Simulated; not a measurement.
Geometry relaxation of H₂O

The run: geometry relaxation of H₂O. Method and program: RKS PBE0-D4/def2-TZVP.

Figures and captions count atoms from 1; the log counts them from 0 in places.

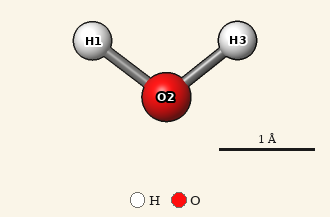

Fig. 1: The structure as given in the input (ball-and-stick view, seen on its broad side; atoms are numbered from 1 in the order of the input). Bond lengths as drawn: H–O 0.96 to 0.98 Å.

**The input**
```yaml
crystal:
  periodic: [false, false, false]
  atoms:
    - {symbol: H, position_ang: [2.054971, 0.469357, -0.769273]}
    - {symbol: O, position_ang: [1.904165, 1.438497, -0.800617]}
    - {symbol: H, position_ang: [2.407336, 1.787191, -0.058558]}
basis:
  gaussian: {orbitals: def2-TZVP}
hamiltonian: {xc: pbe0, dispersion: d4}
relax: {f_tol: 0.005, max_steps: 200}
```

Run on 8 threads of Arm Neoverse V1, 23 GiB of memory available, shared host.

Launch command:
```bash
dft run in.yaml --threads 8 --pin off --events-out ev --progress --plain --max-ram 19148MiB
```

**The program's output**
```
Functional definition: PBE0
  name "PBE0"
  cite "Adamo & Barone, J. Chem. Phys. 110, 6158 (1999) doi:10.1063/1.478522"
  cite "Perdew, Burke & Ernzerhof, Phys. Rev. Lett. 77, 3865 (1996) doi:10.1103/PhysRevLett.77.3865"
  parent pbe
  parameter a = 0.25
  parameter kappa = 0.804
  parameter beta = 0.06672455060314922
  exchange = (1 - a)*pbe_x(kappa = kappa, mu = beta*pi^2/3) + a*exact_x
  correlation = pbe_c(beta = beta)
239 factors; their error is unknown
mean field evaluation 1: about -2074.4338 eV, gradient 5.0e1 eV
mean field evaluation 2: about -2069.4451 eV, gradient 7.3e1 eV
mean field evaluation 4: about -2078.3177 eV, gradient 1.7e-1 eV
mean field evaluation 8: about -2078.3210 eV, gradient 2.5e-1 eV
mean field -2078.32110391 eV, -76.3768918319 hartree, gradient 3.5e-5 eV, S^2 0.000000; 0 other end points of the search recorded, 0 dependent functions left out
the calculation of the forces begins
reference -2078.32111821 eV, -76.3768923576 hartree; 5, 5 occupied and 38, 38 virtual orbitals, 239 factors
relax step   1: F+E_penalty+E_count = -2078.32539804 eV  Δ(F+E_penalty+E_count) = +0.000e0 eV  max|allowed force component| = 1.051e0 eV/Å  Δτ_max = 0.0000 Å  (23 SCF iters, accepted)
these checks for a lower state are left out or cut short: starts, cluster_reference, orbital_swaps, neighbouring_geometries, increment
239 factors; their error is unknown
mean field evaluation 16: about -2078.3267 eV, gradient 1.1e0 eV
mean field -2078.33228262 eV, -76.3773026419 hartree, gradient 1.2e-5 eV, S^2 0.000000; 0 other end points of the search recorded, 0 dependent functions left out
the calculation of the forces begins
reference -2078.33229671 eV, -76.3773031599 hartree; 5, 5 occupied and 38, 38 virtual orbitals, 239 factors
relax step   2: F+E_penalty+E_count = -2078.33655026 eV  Δ(F+E_penalty+E_count) = -1.115e-2 eV  max|allowed force component| = 2.635e-1 eV/Å  Δτ_max = 0.0107 Å  (27 SCF iters, accepted)
these checks for a lower state are left out or cut short: starts, cluster_reference, orbital_swaps, neighbouring_geometries, increment
239 factors; their error is unknown
mean field -2078.33289256 eV, -76.3773250569 hartree, gradient 1.2e-5 eV, S^2 0.000000; 0 other end points of the search recorded, 0 dependent functions left out
the calculation of the forces begins
reference -2078.33290652 eV, -76.3773255700 hartree; 5, 5 occupied and 38, 38 virtual orbitals, 239 factors
relax step   3: F+E_penalty+E_count = -2078.33714237 eV  Δ(F+E_penalty+E_count) = -5.921e-4 eV  max|allowed force component| = 1.090e-1 eV/Å  Δτ_max = 0.0059 Å  (27 SCF iters, accepted)
these checks for a lower state are left out or cut short: starts, cluster_reference, orbital_swaps, neighbouring_geometries, increment
239 factors; their error is unknown
mean field evaluation 32: about -2078.3295 eV, gradient 3.3e-1 eV
mean field -2078.33307675 eV, -76.3773318257 hartree, gradient 1.2e-5 eV, S^2 0.000000; 0 other end points of the search recorded, 0 dependent functions left out
the calculation of the forces begins
reference -2078.33309075 eV, -76.3773323404 hartree; 5, 5 occupied and 38, 38 virtual orbitals, 239 factors
relax step   4: F+E_penalty+E_count = -2078.33733255 eV  Δ(F+E_penalty+E_count) = -1.902e-4 eV  max|allowed force component| = 3.149e-4 eV/Å  Δτ_max = 0.0024 Å  (27 SCF iters, accepted)
```

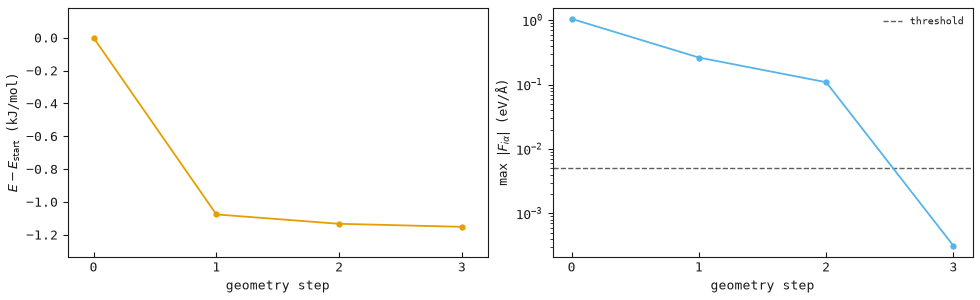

Fig. 2: Progress of the relaxation, step by step (the first geometry is step 0 here and step 1 in the log). The largest move after the best rigid fit is that of H1, 0.012 Å. Largest moves by element: H 0.012 Å, O 0.010 Å. Distances before and after: H1–O2 0.981 → 0.960 Å. Over 3 geometry steps the energy falls by 1.15 kJ/mol. The largest force component goes from 1.1 to 0.00032 eV/Å. (Atoms are counted from 1 in the order of the input.)

```
239 factors; their error is unknown
mean field -2078.33307675 eV, -76.3773318257 hartree, gradient 1.2e-5 eV, S^2 0.000000; 1 other end points of the search recorded, 0 dependent functions left out
the calculation of the forces begins
reference -2078.33309075 eV, -76.3773323404 hartree; 5, 5 occupied and 38, 38 virtual orbitals, 239 factors
Total energy: -2078.33734655 eV, -76.3774887382 hartree
Atom 0 at     2.054178     0.481698    -0.768149 Å, force     0.000152     0.000174     0.000237 eV/Å
Atom 1 at     1.906306     1.429302    -0.799360 Å, force    -0.000189     0.000141    -0.000230 eV/Å
Atom 2 at     2.405988     1.784045    -0.060939 Å, force     0.000036    -0.000315    -0.000007 eV/Å
Dipole moment:     0.238775    -0.218607     0.283789 e Å
```

**Trajectory as extended XYZ (Å, eV, eV/Å), 4 frames, from step=1 to step=4**
```
3
Properties=species:S:1:pos:R:3:forces:R:3 step=1 energy=-2078.32540
H     2.0550    0.4694   -0.7693   -0.1584   1.0512  -0.0270
O     1.9042    1.4385   -0.8006    0.2103  -1.0053   0.1053
H     2.4073    1.7872   -0.0586   -0.0519  -0.0459  -0.0783
3
Properties=species:S:1:pos:R:3:forces:R:3 step=2 energy=-2078.33655
H     2.0552    0.4799   -0.7671   -0.0547   0.2519  -0.0291
O     1.9048    1.4322   -0.8008    0.0787  -0.2635   0.0594
H     2.4064    1.7829   -0.0606   -0.0239   0.0116  -0.0303
3
Properties=species:S:1:pos:R:3:forces:R:3 step=3 energy=-2078.33714
H     2.0532    0.4816   -0.7695    0.0305  -0.0860   0.0260
O     1.9075    1.4277   -0.7981   -0.0441   0.1090  -0.0402
H     2.4058    1.7858   -0.0609    0.0136  -0.0231   0.0142
3
Properties=species:S:1:pos:R:3:forces:R:3 step=4 energy=-2078.33733
H     2.0542    0.4817   -0.7681    0.0002   0.0002   0.0002
O     1.9063    1.4293   -0.7994   -0.0002   0.0001  -0.0002
H     2.4060    1.7840   -0.0609    0.0000  -0.0003   0.0000
```

**Key numbers**

```tsv
quantity	value
outcome	converged
total energy	−2078.3373 eV
mean-field energy	−2078.3331 eV
dispersion energy	−0.0043 eV
SCF solution under orbital rotations	stable
largest force (length of the vector) at the end	under 0.001 eV/Å
dipole moment	2.07 D
wall time	0.55 s (CPU time 2.2 s)
peak memory	0.53 GiB
```
